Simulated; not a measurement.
# BrFH3NSi2: a spread of methods and bases, part 2 of 2

Gaussian basis; the settings change from run to run. The steps go on from the part before.

### Step 7. MP2/cc-pVTZ

Options: charge +1, multiplicity 2, a point charge of 1.00 e beside it, high accuracy.

in.yaml

```yaml
crystal:
  periodic: [false, false, false]
  atoms:
    - {symbol: F, position_ang: [-0.629373, -2.021866, 1.113545]}
    - {symbol: Si, position_ang: [-0.844348, -0.652386, 1.947605]}
    - {symbol: Br, position_ang: [2.442640, -0.029119, -0.925917]}
    - {symbol: N, position_ang: [-0.340746, 0.474289, 0.743746]}
    - {symbol: Si, position_ang: [0.236003, 0.241453, -0.874271]}
    - {symbol: H, position_ang: [-0.340385, 1.437478, 1.059829]}
    - {symbol: H, position_ang: [-0.058196, 1.459098, -1.662178]}
    - {symbol: H, position_ang: [-0.373396, -0.966147, -1.458159]}
basis:
  gaussian: {orbitals: cc-pVTZ, point_charges: [{charge: 1.00, position_ang: [5.280, -0.231, 0.736]}]}
total_charge: 1
magnetization: {spin_polarized: true, initial_magnetization: 1}
hamiltonian: {xc: {name: HF}}
correlation: {method: mp2}
accuracy: high
output: {forces: true}
```

Command:

```bash
$ dft run in.yaml --threads 4 --pin off --events-out ev --progress --plain --max-ram 10444MiB
```

Standard output (excerpt; [...] marks lines left out):

```text
Functional definition: HF
  name "HF"
  cite "Fock, Z. Phys. 61, 126 (1930) doi:10.1007/BF01340294"
  parent pbe
[...]
3629 factors; integrals over basis functions are off by at most 4.4e-9 eV
[...]
mean field -89955.44031526 eV, -3305.8014575984 hartree, gradient 2.6e-8 eV, S^2 0.757620; 2 other end points of the search recorded, 0 dependent functions left out
21 core orbitals not correlated: weight in the atoms' cores, before any rotation towards them, 1.000 or more for the frozen orbitals, at most 0.000 for the correlated occupied ones
reference -89955.44031526 eV, -3305.8014575984 hartree; 20, 19 occupied and 172, 173 virtual orbitals, 3629 factors
second order -23.75476112 eV of doubles, -0.00000000 eV of singles
[...]
Total energy: -89979.19507638 eV, -3306.6744289681 hartree
Atom 0 at    -0.629373    -2.021866     1.113545 Å, force    -0.522560     0.848504     1.723339 eV/Å
Atom 1 at    -0.844348    -0.652386     1.947605 Å, force     0.985217    -0.708185    -3.559732 eV/Å
Atom 2 at     2.442640    -0.029119    -0.925917 Å, force     0.172074    -0.029629     0.230756 eV/Å
Atom 3 at    -0.340746     0.474289     0.743746 Å, force    -0.960744    -0.142298     3.259484 eV/Å
Atom 4 at     0.236003     0.241453    -0.874271 Å, force     0.087679    -0.337931    -2.322591 eV/Å
Atom 5 at    -0.340385     1.437478     1.059829 Å, force    -0.063943     0.375246     0.027936 eV/Å
Atom 6 at    -0.058196     1.459098    -1.662178 Å, force     0.074953    -0.091032     0.440203 eV/Å
Atom 7 at    -0.373396    -0.966147    -1.458159 Å, force     0.131707     0.078886     0.314430 eV/Å
Dipole moment:    -2.130857     0.244628     1.588478 e Å
```

Run time: 48 s. Hardware: 4 threads of Arm Neoverse V2, shared host; peak memory 1.8 GiB.

Largest force 3.761 eV/Å, ⟨S²⟩ 0.758.

### Step 8. wPBEh/6-31G*

Set apart from the defaults: multiplicity 3, atoms shaken by 0.15 Å.

in.yaml

```yaml
crystal:
  periodic: [false, false, false]
  atoms:
    - {symbol: F, position_ang: [-0.733987, -2.182138, 1.181086]}
    - {symbol: Si, position_ang: [-0.557787, -0.579427, 2.046037]}
    - {symbol: Br, position_ang: [2.418634, -0.121803, -1.203183]}
    - {symbol: N, position_ang: [-0.449498, 0.443608, 0.582799]}
    - {symbol: Si, position_ang: [0.019827, 0.399637, -0.785286]}
    - {symbol: H, position_ang: [-0.413004, 1.568178, 0.726725]}
    - {symbol: H, position_ang: [-0.135683, 1.464326, -1.697620]}
    - {symbol: H, position_ang: [-0.420799, -0.751647, -1.336380]}
basis:
  gaussian: {orbitals: "6-31G*"}
magnetization: {spin_polarized: true, initial_magnetization: 2}
hamiltonian: {xc: {name: wPBEh}}
output: {forces: true}
```

The command is unchanged.

Standard output (excerpt; [...] marks lines left out):

```text
Functional definition: wPBEh
  name "wPBEh"
  cite "Heyd, Scuseria & Ernzerhof, J. Chem. Phys. 118, 8207 (2003) doi:10.1063/1.1564060"
  cite "Krukau, Vydrov, Izmaylov & Scuseria, J. Chem. Phys. 125, 224106 (2006) doi:10.1063/1.2404663"
  cite "Heyd & Scuseria, J. Chem. Phys. 120, 7274 (2004) doi:10.1063/1.1668634"
  cite "Ernzerhof & Perdew, J. Chem. Phys. 109, 3313 (1998) doi:10.1063/1.476928"
  cite "Perdew, Burke & Ernzerhof, Phys. Rev. Lett. 77, 3865 (1996) doi:10.1103/PhysRevLett.77.3865"
  parent pbe
[...]
1019 factors; integrals over basis functions are off by at most 9.3e-4 eV
113 factors; integrals over basis functions are off by at most 2.7e-7 eV
[...]
mean field -90026.70431662 eV, -3308.4203613441 hartree, gradient 2.8e-5 eV, S^2 2.002515; 5 other end points of the search recorded, 0 dependent functions left out
[...]
reference -90026.70435684 eV, -3308.4203628221 hartree; 42, 40 occupied and 67, 69 virtual orbitals, 1019 factors
Total energy: -90026.70435684 eV, -3308.4203628221 hartree
Atom 0 at    -0.733987    -2.182138     1.181086 Å, force     0.320211     3.283445     2.244025 eV/Å
Atom 1 at    -0.557787    -0.579427     2.046037 Å, force    -0.330662    -3.306316    -2.963469 eV/Å
Atom 2 at     2.418634    -0.121803    -1.203183 Å, force    -1.355571     0.582289     0.471650 eV/Å
Atom 3 at    -0.449498     0.443608     0.582799 Å, force    -4.309114     5.688610    14.884186 eV/Å
Atom 4 at     0.019827     0.399637    -0.785286 Å, force     7.566910    -2.062580   -13.269116 eV/Å
Atom 5 at    -0.413004     1.568178     0.726725 Å, force    -0.425370    -3.113307     0.767020 eV/Å
Atom 6 at    -0.135683     1.464326    -1.697620 Å, force    -0.333833     1.698298    -0.435688 eV/Å
Atom 7 at    -0.420799    -0.751647    -1.336380 Å, force    -1.132572    -2.770439    -1.698607 eV/Å
Dipole moment:    -0.790400     0.772816     0.830752 e Å
```

It took 4.7 s on 4 threads of Arm Neoverse V2, shared host; peak memory 0.47 GiB.

Largest force 16.507 eV/Å, dipole 6.64 D, ⟨S²⟩ 2.003.

### Step 9. SVWN5/6-31G

Set apart from the defaults: finite nuclei, high accuracy.

in.yaml

```yaml
crystal:
  periodic: [false, false, false]
  atoms:
    - {symbol: F, position_ang: [-0.629373, -2.021866, 1.113545]}
    - {symbol: Si, position_ang: [-0.844348, -0.652386, 1.947605]}
    - {symbol: Br, position_ang: [2.442640, -0.029119, -0.925917]}
    - {symbol: N, position_ang: [-0.340746, 0.474289, 0.743746]}
    - {symbol: Si, position_ang: [0.236003, 0.241453, -0.874271]}
    - {symbol: H, position_ang: [-0.340385, 1.437478, 1.059829]}
    - {symbol: H, position_ang: [-0.058196, 1.459098, -1.662178]}
    - {symbol: H, position_ang: [-0.373396, -0.966147, -1.458159]}
basis:
  gaussian: {orbitals: 6-31G, nuclear_model: gaussian}
hamiltonian: {xc: {name: SVWN5}}
accuracy: high
output: {forces: true}
```

Same command.

Standard output (excerpt; [...] marks lines left out):

```text
Functional definition: SVWN5
  name "SVWN5"
  cite "Dirac, Proc. Camb. Phil. Soc. 26, 376 (1930) doi:10.1017/S0305004100016108"
  cite "Slater, Phys. Rev. 81, 385 (1951) doi:10.1103/PhysRev.81.385"
  cite "Vosko, Wilk & Nusair, Can. J. Phys. 58, 1200 (1980) doi:10.1139/p80-159"
[...]
1697 factors; integrals over basis functions are off by at most 1.7e-8 eV
[...]
mean field -89857.08399014 eV, -3302.1869293184 hartree, gradient 3.5e-8 eV, S^2 0.000000; 0 other end points of the search recorded, 0 dependent functions left out
[...]
reference -89857.08399357 eV, -3302.1869294448 hartree; 41, 41 occupied and 38, 38 virtual orbitals, 1697 factors
Total energy: -89857.08399357 eV, -3302.1869294448 hartree
Atom 0 at    -0.629373    -2.021866     1.113545 Å, force     0.475179    -2.565682    -1.766256 eV/Å
Atom 1 at    -0.844348    -0.652386     1.947605 Å, force    -0.884238     1.726379     2.672032 eV/Å
Atom 2 at     2.442640    -0.029119    -0.925917 Å, force     1.338426    -0.162292    -0.026340 eV/Å
Atom 3 at    -0.340746     0.474289     0.743746 Å, force     0.029394     0.519577     0.048736 eV/Å
Atom 4 at     0.236003     0.241453    -0.874271 Å, force    -0.549163    -0.216923    -0.737751 eV/Å
Atom 5 at    -0.340385     1.437478     1.059829 Å, force    -0.037936     0.670628     0.237238 eV/Å
Atom 6 at    -0.058196     1.459098    -1.662178 Å, force    -0.131222     0.479655    -0.257554 eV/Å
Atom 7 at    -0.373396    -0.966147    -1.458159 Å, force    -0.240441    -0.451342    -0.170104 eV/Å
Dipole moment:    -0.369806     0.504444     0.009574 e Å
```

Wall time 2.1 s (4 threads of Arm Neoverse V2, shared host).

Largest force 3.302 eV/Å, dipole 3.00 D.

### Step 10. r2SCANh/aug-cc-pVDZ

This run has a grid of angular degree 23.

in.yaml, as its differences from that of step 9:

```diff
@@ -12,5 +12,4 @@
 basis:
-  gaussian: {orbitals: 6-31G, nuclear_model: gaussian}
-hamiltonian: {xc: {name: SVWN5}}
-accuracy: high
+  gaussian: {orbitals: aug-cc-pVDZ, final_grid: {core_spheres: 8, valence_spheres: 7, degree: 23}}
+hamiltonian: {xc: {name: r2SCANh}}
 output: {forces: true}
```

The command is unchanged.

Standard output (excerpt; [...] marks lines left out):

```text
Functional definition: r2SCANh
  name "r2SCANh"
  cite "Bursch, Neugebauer, Ehlert & Grimme, J. Chem. Phys. 156, 134105 (2022) doi:10.1063/5.0086040"
  cite "Furness, Kaplan, Ning, Perdew & Sun, J. Phys. Chem. Lett. 11, 8208 (2020) doi:10.1021/acs.jpclett.0c02405"
  cite "Furness, Kaplan, Ning, Perdew & Sun, J. Phys. Chem. Lett. 11, 9248 (2020) doi:10.1021/acs.jpclett.0c03077"
  parent r2scan
[...]
1641 factors; integrals over basis functions are off by at most 1.1e-3 eV
[...]
mean field -90056.28027851 eV, -3309.5072578959 hartree, gradient 3.4e-5 eV, S^2 0.000000; 0 other end points of the search recorded, 0 dependent functions left out
[...]
reference -90056.28030577 eV, -3309.5072588980 hartree; 41, 41 occupied and 122, 122 virtual orbitals, 1641 factors
Total energy: -90056.28030577 eV, -3309.5072588980 hartree
Atom 0 at    -0.629373    -2.021866     1.113545 Å, force     0.209060    -1.084804    -0.750313 eV/Å
Atom 1 at    -0.844348    -0.652386     1.947605 Å, force    -0.439264     0.641512     1.299529 eV/Å
Atom 2 at     2.442640    -0.029119    -0.925917 Å, force     0.393774    -0.050004    -0.010224 eV/Å
Atom 3 at    -0.340746     0.474289     0.743746 Å, force    -0.037756     0.421354     0.164142 eV/Å
Atom 4 at     0.236003     0.241453    -0.874271 Å, force    -0.045893    -0.074478    -0.626332 eV/Å
Atom 5 at    -0.340385     1.437478     1.059829 Å, force     0.002660     0.150901     0.049233 eV/Å
Atom 6 at    -0.058196     1.459098    -1.662178 Å, force    -0.023733     0.131258    -0.075367 eV/Å
Atom 7 at    -0.373396    -0.966147    -1.458159 Å, force    -0.058848    -0.135740    -0.050668 eV/Å
Dipole moment:    -0.254240     0.415654     0.022044 e Å
```

Run time: 3.5 s. Hardware: 4 threads of Arm Neoverse V2, shared host; peak memory 0.52 GiB.

Largest force 1.514 eV/Å, dipole 2.34 D.

### Step 11. The runs in one table

| level | charge | multiplicity | geometry | functions | energy (eV) | time |
| --- | --- | --- | --- | --- | --- | --- |
| HF/aug-cc-pVDZ | 1 | 2 | relaxed | 163 | -89952.815 | 17 s |
| BHLYP/def2-SVP | 0 | 1 | relaxed | 111 | -90042.226 | 1.4 s |
| PBE0-DH/def2-TZVP | 0 | 1 | shaken | 202 | -90039.135 | 9.5 s |
| HSE06/aug-pcseg-2 | 0 | 3 | relaxed | 320 | -90042.473 | 21 s |
| wB97X/STO-3G | 0 | 1 | relaxed | 49 | -89052.363 | 1.4 s |
| MP2/cc-pVTZ | 1 | 2 | relaxed, point charge | 213 | -89979.195 | 48 s |
| wPBEh/6-31G* | 0 | 3 | shaken | 109 | -90026.704 | 4.7 s |
| SVWN5/6-31G | 0 | 1 | relaxed | 79 | -89857.084 | 2.1 s |
| r2SCANh/aug-cc-pVDZ | 0 | 1 | relaxed | 163 | -90056.280 | 3.5 s |

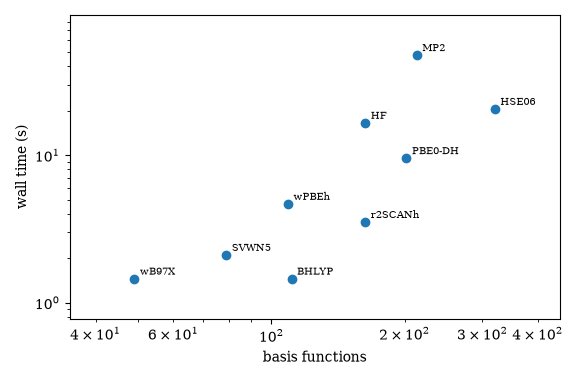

Wall time against the number of basis functions (shared host).

### Step 12. Results

What follows sums up all 2 parts.

| quantity | value |
| --- | --- |
| runs | 9 |
| quickest | BHLYP/def2-SVP, 1.4 s |
| slowest | MP2/cc-pVTZ, 48 s |
| spread of total energies, same state and geometry | 1003.9 eV |
| dipole, same state and geometry | 2.34 to 3.00 D |

MP2/cc-pVTZ took 33 times as long as BHLYP/def2-SVP. The jobs differ in tasks and options as well as level. Total energies at one charge and spin differ by 1004 eV between levels, so only differences within one level mean anything. At the PBE0-D4/def2-TZVP geometry and in the same state, the sound runs without point charges leave forces up to 3.30 eV/Å (SVWN5/6-31G), against 8.6 eV/Å where the atoms were moved. At that geometry and state the dipole changes by 28 % between the lowest and highest value.
